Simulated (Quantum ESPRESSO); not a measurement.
# Counting the atoms in a cell of CuS₂

CuS₂ in the cubic space group Pa3̄; a = 5.818 Å. This is the relaxed structure, by PBE in Quantum ESPRESSO.

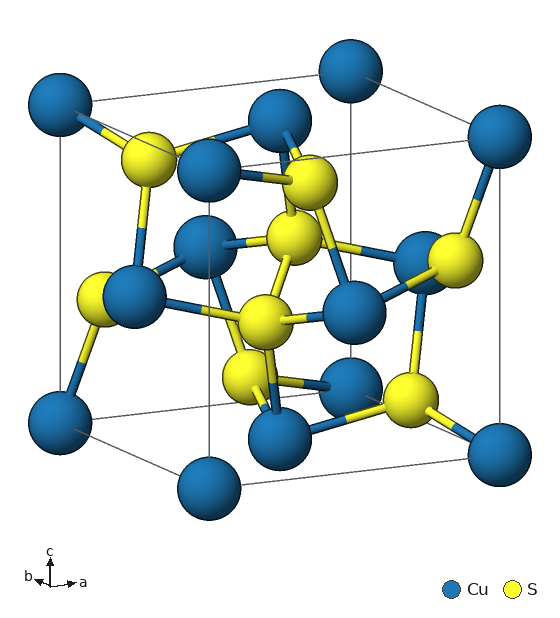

The picture shows more atoms than one cell owns: a corner is shared by eight cells, an edge by four and a face by two. That gives:

| element | place | drawn | share of each | atoms |
| --- | --- | --- | --- | --- |
| Cu | at a corner | 8 | 1/8 | 1 |
| Cu | on a face | 6 | 1/2 | 3 |
| S | inside | 8 | 1 | 8 |

So the cell holds 4 Cu and 8 S, which is four formula units of CuS₂.

Its volume is 196.93 Å³ and the atoms in it weigh 510.66 u, so the density is 510.66 × 1.6605 / 196.93 = 4.31 g/cm³.

The run (Quantum ESPRESSO's pw.x, cell relaxation, PBE, CuS2, 12 atoms, k-mesh 4×4×4, cutoff 612.3 eV) took 5.7 min on 4 MPI ranks of Arm Neoverse V2, shared host.

[This study's Quantum ESPRESSO runs used version 7.5.]
